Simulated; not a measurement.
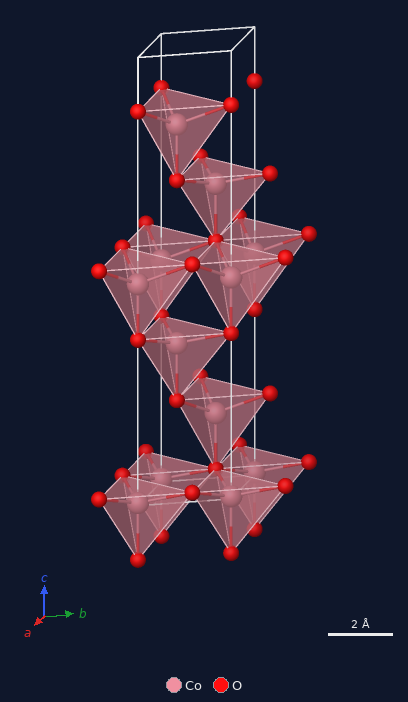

Figure 1. The input geometry (polyhedral view of the cell 3 times as large as that of the calculation, set on its symmetry axes, seen slightly off an axis; polyhedra are completed across the faces of the cell). An atom can appear more than once, as a periodic image.

Geometry relaxation, with input and output: CoO (part 1 of 2)

- system: CoO (R3m, 4 atoms in the cell)
- method: DFT LDA, scalar-relativistic, plane waves, PAW, spin-polarised

The structure derives from a Materials Project entry. It belongs to a series of runs on one base structure; here: cell and atoms relaxed tightly for response. Figures and captions count atoms from 1; the log counts them from 0 in places.

### The input
```yaml
crystal:
  lattice:
    - [1.5267860155, 0.881490317, 4.8631924087]
    - [-1.5267860155, 0.881490317, 4.8631924087]
    - [0.0, -1.7629806341, 4.8631924087]
  atoms:
    - { symbol: Co, position: [1.006269512, 1.006269512, 1.006269512], spin: -0.97 }
    - { symbol: Co, position: [0.4945475612, 0.4945475612, 0.4945475612], spin: 1.8 }
    - { symbol: O, position: [0.3699659164, 0.3699659164, 0.3699659164] }
    - { symbol: O, position: [0.8792163603, 0.8792163603, 0.8792163603], spin: 0.16 }
basis:
  ecutwfc: 420
kpoints:
  mp_grid: { grid: [18, 18, 18] }
hamiltonian:
  xc: lda
scf:
  occupations: { method: gaussian, width: 0.2 }
output:
  forces: true
  stress: true
  eigenvalues: true
  populations: true
magnetization:
  spin_polarized: true
relax:
  adjacent_minimum: "off"
  f_tol: 0.001
  max_steps: 60
  cell: { stress_tol: 0.01 }
```

Machine: 2 threads of Arm Neoverse V1, 24 GiB of memory available, shared host.

Launch command:
```bash
dft run input.yaml --threads 2 --pin off --max-ram 6144MiB --backend cpu --events-out ev --progress --plain --runs-dir out
```

### Log
```
basis.fft_grid_basis auto: the FFT boxes are laid along the combinations [[1, 0, -1], [0, 1, -1], [0, 0, 1]] of the cell's own vectors, 3.054, 3.054 and 5.173 Å long. The dense box has 24×24×36 points. Along the cell's own vectors, as sized, it would have 36×36×36, 2.25 times as many. Of the 6 symmetry operations that the crystal satisfies within crystal.symmetry.tolerance (time reversal apart; of a slab, those that keep its plane) the dense box along the cell's own vectors carries 6, and the one as laid loses 4 of those. basis.fft_grid_basis: typed keeps the cell's own vectors: state it where this run's energies or levels are differenced outside the engine with another run's, or held beside a run that keeps those vectors.
Engine: dft, aarch64-unknown-linux-gnu
Pseudopotentials: kind: paw
Pseudopotential: Co, paw, valence charge 17, recommended cutoff 420 eV (normal), Co.paw
Pseudopotential: O, paw, valence charge 6, recommended cutoff 420 eV (normal), O.paw
Functional definition: SPW92
  exchange = slater_x
  correlation = pw_c
Crystal: 4 atoms, lattice volume = 39.271 Å³
Basis set: ecut = 420 eV, 773 PW (Γ), FFT grids on a1−a3, a2−a3, a3
Bands: 30, of which v1, the nominal top of the filled ones, is band 23 counted from 1 (22 counted from 0)
Symmetry: 6 space group operations
Space group: R3m (ITA 160), of the structure as read, at distance tolerance 3.4e-5 Å
Magnetic group: BNS 160.65 (UNI 1295), of the structure as read, at distance tolerance 3.4e-5 Å
k-points: 580 of 5832 (time reversal used)
Non-local potential: Co, projectors of the file, l = 0: 3, l = 1: 2, l = 2: 3, l = 3: 1
Non-local potential: O, projectors of the file, l = 0: 2, l = 1: 2, l = 2: 1
PAW form: soft (Blöchl's): semilocal exchange-correlation on the pseudo side does not see the compensation charge
PAW frozen core: Co, regenerated for the run's functional, and the local potential with it (the file was generated under x = pbe(κ = 0.804, μ = 0.2195149727645171), c = pbe(β = 0.06672455060314922))
PAW frozen core: O, regenerated for the run's functional, and the local potential with it (the file was generated under x = pbe(κ = 0.804, μ = 0.2195149727645171), c = pbe(β = 0.06672455060314922))
PAW one-centre angular grid: Co, 590 points (default); XC on 64 Gauss nodes
PAW one-centre angular grid: O, 110 points (default); XC on 64 Gauss nodes
Initial density: superposition of atomic densities (chi_scale 0.1, normalization cell, long waves kept (reshape's long-wave potential 0.08 eV rms))
Starting moments: Σ|m| = 2.93 μB on 3 of 4 sites
Initial wavefunctions: pseudopotential atomic-orbital guess
Functional: x = slater, c = lda
SCF iter   1: F=—  HF=-11229.200466 eV  |F-HF|=—  |Δ(HF+E_count)|=         —  Δρ=9.18e-2 (↑8.59e-2 ↓9.18e-2)  dr2=9.48e0  dr2_m=1.61e-1  M=0.741 μB ∫|m|=2.838 μB  β_m=0.30  ethr=3.10e-3  ⟨swp⟩=5.0  Hψ=121597  notcnv=0
Mixer restart at iter 1: flushing history
preconditioner: auto → Kerker (q_TF=auto, 2.801 Å⁻¹)  [metal: Δε(μ)=0.002 eV  Ē_g=10.708 eV  σ=0.200 eV  W_gap=0.01  n_scr=16 (ndim 8)  ℏωp=32.5 eV  f_vac=0.000  D(μ)=3.53/eV (n_scr^D=36)]
spin=Collinear: Kerker preconditioning applied to the charge; magnetization (m = ρ↑ − ρ↓) channel mixes plain (no charge-response kernel on spin).
SCF iter   2: F=—  HF=-11231.144214 eV  |F-HF|=—  |Δ(HF+E_count)|=    1.94e0  Δρ=4.54e-2 (↑3.88e-2 ↓4.54e-2)  dr2=2.49e0  dr2_m=7.31e-2  M=0.742 μB ∫|m|=2.845 μB  β_m=0.41  ethr=3.10e-3  ⟨swp⟩=3.2  Hψ=78234  notcnv=0  defer=875
SCF iter   3: F=—  HF=-11232.972927 eV  |F-HF|=—  |Δ(HF+E_count)|=    1.83e0  Δρ=1.98e-2 (↑1.98e-2 ↓1.98e-2)  dr2=5.80e-1  dr2_m=1.28e-2  M=0.776 μB ∫|m|=2.860 μB  β_m=0.57  ethr=3.10e-3  ⟨swp⟩=2.7  Hψ=63384  notcnv=0  defer=851
SCF iter   4: F=—  HF=-11233.680675 eV  |F-HF|=—  |Δ(HF+E_count)|=   7.08e-1  Δρ=1.42e-2 (↑1.16e-2 ↓1.42e-2)  dr2=1.56e-1  dr2_m=2.38e-3  M=0.810 μB ∫|m|=2.892 μB  β_m=0.72  ethr=1.26e-3  ⟨swp⟩=2.5  Hψ=62576  notcnv=0  defer=828
SCF iter   5: F=—  HF=-11233.732986 eV  |F-HF|=—  |Δ(HF+E_count)|=         —  Δρ=1.46e-2 (↑1.14e-2 ↓1.46e-2)  dr2=9.91e-2  dr2_m=2.54e-2  M=0.937 μB ∫|m|=2.977 μB  β_m=0.72  ethr=3.39e-4  ⟨swp⟩=2.1  Hψ=58606  notcnv=0  defer=828
Mixer restart at iter 5: flushing history
SCF iter   6: F=—  HF=-11233.731386 eV  |F-HF|=—  |Δ(HF+E_count)|=   1.60e-3  Δρ=1.40e-2 (↑6.52e-3 ↓1.40e-2)  dr2=9.06e-2  dr2_m=8.04e-3  M=0.918 μB ∫|m|=3.031 μB  β_m=0.62  ethr=2.15e-4  ⟨swp⟩=2.0  Hψ=76507  notcnv=0  defer=887
SCF iter   7: F=—  HF=-11233.718821 eV  |F-HF|=—  |Δ(HF+E_count)|=   1.26e-2  Δρ=4.93e-3 (↑4.93e-3 ↓3.34e-3)  dr2=1.32e-2  dr2_m=2.55e-3  M=0.934 μB ∫|m|=3.017 μB  β_m=0.68  ethr=1.97e-4  ⟨swp⟩=2.0  Hψ=63730  notcnv=0  defer=829
SCF iter   8: F=—  HF=-11233.717529 eV  |F-HF|=—  |Δ(HF+E_count)|=   1.29e-3  Δρ=2.07e-3 (↑1.85e-3 ↓2.07e-3)  dr2=3.13e-3  dr2_m=6.88e-5  M=0.923 μB ∫|m|=3.025 μB  β_m=0.58  ethr=2.86e-5  ⟨swp⟩=2.0  Hψ=50074  notcnv=0  defer=823
SCF iter   9: F=—  HF=-11233.716712 eV  |F-HF|=—  |Δ(HF+E_count)|=   8.17e-4  Δρ=6.30e-4 (↑4.72e-4 ↓6.30e-4)  dr2=4.69e-4  dr2_m=1.41e-5  M=0.925 μB ∫|m|=3.028 μB  β_m=0.67  ethr=6.80e-6  ⟨swp⟩=2.5  Hψ=63033  notcnv=0  defer=822
SCF iter  10: F=—  HF=-11233.716810 eV  |F-HF|=—  |Δ(HF+E_count)|=   9.80e-5  Δρ=3.88e-4 (↑2.73e-4 ↓3.88e-4)  dr2=1.74e-4  dr2_m=1.03e-5  M=0.922 μB ∫|m|=3.027 μB  β_m=0.75  ethr=1.02e-6  ⟨swp⟩=1.1  Hψ=36501  notcnv=0  defer=822
SCF iter  11: F=—  HF=-11233.716801 eV  |F-HF|=—  |Δ(HF+E_count)|=   9.13e-6  Δρ=2.34e-4 (↑1.43e-4 ↓2.34e-4)  dr2=3.70e-5  dr2_m=3.11e-6  M=0.922 μB ∫|m|=3.025 μB  β_m=0.86  ethr=3.79e-7  ⟨swp⟩=2.0  Hψ=49848  notcnv=0  defer=821
SCF iter  12: F=—  HF=-11233.716803 eV  |F-HF|=—  |Δ(HF+E_count)|=   1.91e-6  Δρ=8.53e-5 (↑8.06e-5 ↓8.53e-5)  dr2=9.08e-6  dr2_m=6.07e-8  M=0.922 μB ∫|m|=3.026 μB  β_m=0.93  ethr=8.05e-8  ⟨swp⟩=2.5  Hψ=50857  notcnv=0  defer=821
SCF iter  13: F=—  HF=-11233.716801 eV  |F-HF|=—  |Δ(HF+E_count)|=   1.75e-6  Δρ=3.41e-5 (↑3.41e-5 ↓2.94e-5)  dr2=1.63e-6  dr2_m=2.72e-8  M=0.922 μB ∫|m|=3.026 μB  β_m=0.97  ethr=1.97e-8  ⟨swp⟩=2.4  Hψ=51899  notcnv=0  defer=821
SCF iter  14: F=—  HF=-11233.716801 eV  |F-HF|=—  |Δ(HF+E_count)|=   2.28e-7  Δρ=2.11e-5 (↑2.11e-5 ↓1.46e-5)  dr2=3.31e-7  dr2_m=1.92e-8  M=0.922 μB ∫|m|=3.026 μB  β_m=0.98  ethr=3.55e-9  ⟨swp⟩=2.4  Hψ=47837  notcnv=0  defer=821
SCF iter  15: F=—  HF=-11233.716801 eV  |F-HF|=—  |Δ(HF+E_count)|=   1.51e-8  Δρ=7.86e-6 (↑7.86e-6 ↓3.48e-6)  dr2=3.99e-8  dr2_m=6.23e-9  M=0.922 μB ∫|m|=3.026 μB  β_m=0.99  ethr=7.20e-10  ⟨swp⟩=2.0  Hψ=40154  notcnv=0  defer=821
SCF iter  16: F=—  HF=-11233.716801 eV  |F-HF|=—  |Δ(HF+E_count)|=   5.31e-9  Δρ=1.24e-5 (↑6.33e-6 ↓1.24e-5)  dr2=1.11e-7  dr2_m=4.16e-9  M=0.922 μB ∫|m|=3.026 μB  β_m=1.00  ethr=8.68e-11  ⟨swp⟩=2.1  Hψ=49845  notcnv=0  defer=821
SCF iter  17: F=—  HF=-11233.716801 eV  |F-HF|=—  |Δ(HF+E_count)|=   5.38e-9  Δρ=4.34e-6 (↑3.85e-6 ↓4.34e-6)  dr2=1.81e-8  dr2_m=1.09e-10  M=0.922 μB ∫|m|=3.026 μB  β_m=1.00  ethr=8.68e-11  ⟨swp⟩=2.4  Hψ=43982  notcnv=0  defer=821
SCF iter  18: F=-11233.716801 eV  HF=-11233.716801 eV  |F-HF|=1.03e-8  |Δ(HF+E_count)|=  5.13e-10  Δρ=3.68e-6 (↑2.16e-6 ↓3.68e-6)  dr2=1.09e-8  dr2_m=2.37e-10  M=0.922 μB ∫|m|=3.026 μB  ethr=3.94e-11  ⟨swp⟩=5.2  Hψ=118176  notcnv=0
SCF 1 converged in 18 iterations: F = -11233.716801 eV  dr2 = 1.09e-8
  greatest PAW one-centre occupation: 1.004 electrons in one spin orbital (limit 2), on the Co atom at site 1 (counted from 0), in its partial waves of l = 1
relax step   1: F+E_penalty+E_count = -11233.71680101 eV  Δ(F+E_penalty+E_count) = +0.000e0 eV  max|allowed force component| = 1.145e-2 eV/Å  Δτ_max = 0.0000 Å  P = +0.040 GPa  Ω = 39.271 Å³  (18 SCF iters, dr2 threshold 1.00e-7 eV, accepted)
Crystal: 4 atoms, lattice volume = 39.273 Å³
Initial density: handed on by an earlier stage of this run
Starting moments: Σ|m| = 2.93 μB on 3 of 4 sites; this step starts from the density that it was given
Initial wavefunctions: those handed on with the density
iter 1 solved again at ethr=3.90e-9 eV; its pass at ethr=3.10e-3 eV (dr2=1.79e-6 eV) is discarded
SCF iter   1: F=—  HF=-11233.716799 eV  |F-HF|=—  |Δ(HF+E_count)|=         —  Δρ=7.37e-5 (↑7.37e-5 ↓7.04e-5)  dr2=1.89e-6  dr2_m=8.77e-7  M=0.922 μB ∫|m|=3.026 μB  β_m=0.65  ethr=3.90e-9  ⟨swp⟩=2.0  Hψ=148899  notcnv=0
preconditioner: auto → none  [metal: Δε(μ)=0.000 eV  Ē_g=11.073 eV  σ=0.200 eV  W_gap=0.00  n_scr=2 (ndim 8)  ℏωp=32.5 eV  f_vac=0.013  D(μ)=3.01/eV (n_scr^D=28)]
SCF iter   2: F=—  HF=-11233.716798 eV  |F-HF|=—  |Δ(HF+E_count)|=   3.00e-7  Δρ=5.15e-5 (↑5.15e-5 ↓3.98e-5)  dr2=2.02e-6  dr2_m=2.24e-7  M=0.922 μB ∫|m|=3.026 μB  β_m=0.39  ethr=3.90e-9  ⟨swp⟩=2.1  Hψ=55912  notcnv=0
SCF iter   3: F=—  HF=-11233.716798 eV  |F-HF|=—  |Δ(HF+E_count)|=   1.64e-7  Δρ=2.44e-5 (↑2.44e-5 ↓2.33e-5)  dr2=2.15e-7  dr2_m=8.77e-8  M=0.922 μB ∫|m|=3.026 μB  β_m=0.39  ethr=3.90e-9  ⟨swp⟩=2.0  Hψ=49673  notcnv=0
SCF iter   4: F=—  HF=-11233.716798 eV  |F-HF|=—  |Δ(HF+E_count)|=   2.18e-8  Δρ=1.05e-5 (↑1.05e-5 ↓8.12e-6)  dr2=2.92e-8  dr2_m=1.41e-8  M=0.922 μB ∫|m|=3.026 μB  β_m=0.38  ethr=4.67e-10  ⟨swp⟩=2.4  Hψ=49603  notcnv=0
SCF iter   5: F=—  HF=-11233.716798 eV  |F-HF|=—  |Δ(HF+E_count)|=   1.04e-8  Δρ=4.69e-6 (↑3.86e-6 ↓4.69e-6)  dr2=4.22e-9  dr2_m=3.71e-9  M=0.922 μB ∫|m|=3.026 μB  β_m=0.50  ethr=6.36e-11  ⟨swp⟩=2.3  Hψ=50018  notcnv=0
SCF iter   6: F=—  HF=-11233.716798 eV  |F-HF|=—  |Δ(HF+E_count)|=   1.37e-8  Δρ=4.46e-6 (↑4.46e-6 ↓3.38e-6)  dr2=2.18e-9  dr2_m=4.99e-9  M=0.922 μB ∫|m|=3.026 μB  β_m=0.58  ethr=9.17e-12  ⟨swp⟩=2.0  Hψ=61119  notcnv=0
SCF iter   7: F=—  HF=-11233.716798 eV  |F-HF|=—  |Δ(HF+E_count)|=   5.35e-9  Δρ=2.90e-6 (↑2.47e-6 ↓2.90e-6)  dr2=3.25e-10  dr2_m=2.52e-9  M=0.922 μB ∫|m|=3.026 μB  β_m=0.79  ethr=4.74e-12  ⟨swp⟩=2.0  Hψ=54984  notcnv=0
SCF iter   8: F=—  HF=-11233.716798 eV  |F-HF|=—  |Δ(HF+E_count)|=   3.06e-9  Δρ=6.31e-6 (↑6.31e-6 ↓4.51e-6)  dr2=3.81e-8  dr2_m=3.72e-10  M=0.922 μB ∫|m|=3.026 μB  β_m=0.65  ethr=1.00e-12  ⟨swp⟩=2.1  Hψ=62080  notcnv=0
SCF iter   9: F=-11233.716798 eV  HF=-11233.716798 eV  |F-HF|=2.83e-9  |Δ(HF+E_count)|=   2.09e-9  Δρ=2.39e-6 (↑1.26e-6 ↓2.39e-6)  dr2=3.17e-9  dr2_m=3.20e-10  M=0.922 μB ∫|m|=3.026 μB  ethr=1.00e-12  ⟨swp⟩=1.4  Hψ=103630  notcnv=0
SCF 2 converged in 9 iterations: F = -11233.716798 eV  dr2 = 3.17e-9
[... from here on the iterations of each SCF are left out, up to the last one ...]
relax step   2: F+E_penalty+E_count = -11233.71679807 eV  Δ(F+E_penalty+E_count) = +2.938e-6 eV  max|allowed force component| = 8.909e-3 eV/Å  Δτ_max = 0.0004 Å  P = +0.021 GPa  Ω = 39.273 Å³  energy of the carried Pulay correction = -1.532e-5 eV  (9 SCF iters, dr2 threshold 1.89e-8 eV, accepted)
Crystal: 4 atoms, lattice volume = 39.270 Å³
preconditioner: auto → none  [metal: Δε(μ)=0.002 eV  Ē_g=11.072 eV  σ=0.200 eV  W_gap=0.00  n_scr=2 (ndim 8)  ℏωp=32.5 eV  f_vac=0.013  D(μ)=3.02/eV (n_scr^D=28)]
SCF 3 converged in 10 iterations: F = -11233.716830 eV  dr2 = 6.66e-10
relax step   3: F+E_penalty+E_count = -11233.71683011 eV  Δ(F+E_penalty+E_count) = -3.204e-5 eV  max|allowed force component| = 1.708e-3 eV/Å  Δτ_max = 0.0011 Å  P = +0.009 GPa  Ω = 39.270 Å³  energy of the carried Pulay correction = +3.149e-6 eV  (10 SCF iters, dr2 threshold 6.55e-9 eV, accepted)
Crystal: 4 atoms, lattice volume = 39.274 Å³
preconditioner: auto → none  [metal: Δε(μ)=0.001 eV  Ē_g=11.072 eV  σ=0.200 eV  W_gap=0.00  n_scr=2 (ndim 8)  ℏωp=32.5 eV  f_vac=0.013  D(μ)=3.02/eV (n_scr^D=28)]
SCF 4 converged in 10 iterations: F = -11233.716809 eV  dr2 = 1.57e-10
relax step   4: F+E_penalty+E_count = -11233.71680865 eV  Δ(F+E_penalty+E_count) = +2.146e-5 eV  max|allowed force component| = 4.566e-4 eV/Å  Δτ_max = 0.0001 Å  P = -0.010 GPa  Ω = 39.274 Å³  energy of the carried Pulay correction = -1.850e-5 eV  (10 SCF iters, dr2 threshold 6.83e-10 eV, accepted)
Crystal: 4 atoms, lattice volume = 39.272 Å³
SCF 5 converged in 9 iterations: F = -11233.716820 eV  dr2 = 1.66e-10
relax step   5: F+E_penalty+E_count = -11233.71682041 eV  Δ(F+E_penalty+E_count) = -1.175e-5 eV  max|allowed force component| = 3.322e-4 eV/Å  Δτ_max = 0.0000 Å  P = -0.002 GPa  Ω = 39.272 Å³  energy of the carried Pulay correction = -6.832e-6 eV  (9 SCF iters, dr2 threshold 3.04e-10 eV, accepted)
Initial wavefunctions: pseudopotential atomic-orbital guess (no wavefunctions were taken with the density)
eigensolver tolerance schedule: the retry pair's looser diagonalisation over-reported the residual by 4465.47 of it (diagonalisation noise at 0.13 of the residual, at the tolerance the schedule requests for it); recorded, not acted on — ethr = c·dr2/N_el stays at c = 1.0e-1
SCF 6 converged in 10 iterations: F = -11233.716813 eV  dr2 = 1.17e-12
relax step   6: F+E_penalty+E_count = -11233.71681312 eV  Δ(F+E_penalty+E_count) = +7.287e-6 eV  max|allowed force component| = 2.845e-4 eV/Å  Δτ_max = 0.0000 Å  P = -0.001 GPa  Ω = 39.272 Å³  stress off target by 2.03e-2 GPa  SCF on the basis re-selected at this cell (its energy is not comparable with the rows above)  (10 SCF iters)
basis re-selected at this cell: Δ(F+E_penalty+E_count) = +7.287e-6 eV, ΔP = +0.001 GPa vs the last step (what re-selecting the basis moved, of the pressure what is left beyond the Pulay correction that the steps carried, after the strain that the cell walked since its last selection, with what the two solves' SCF thresholds leave and, on support functions, any second-order correction that the steps lacked; it is no measure of the basis error at this ecutwfc). This SCF's stress stands 2.03e-2 GPa from its target on what of the cell is left free (relax.cell.stress_tol is 1.00e-2 GPa) and its largest allowed force component is 2.84e-4 eV/Å (relax.f_tol is 1.00e-3 eV/Å): not within both, so this SCF does not close the relaxation
SCF 7 converged in 8 iterations: F = -11233.716820 eV  dr2 = 7.67e-10
relax step   7: F+E_penalty+E_count = -11233.71681980 eV  Δ(F+E_penalty+E_count) = -6.683e-6 eV  max|allowed force component| = 6.772e-4 eV/Å  Δτ_max = 0.0001 Å  P = +0.001 GPa  Ω = 39.271 Å³  energy of the carried Pulay correction = +6.227e-6 eV  (8 SCF iters, dr2 threshold 1.03e-9 eV, accepted)
iter 1 solved again at ethr=8.01e-8 eV; its pass at ethr=3.10e-3 eV (dr2=3.68e-5 eV) is discarded
```
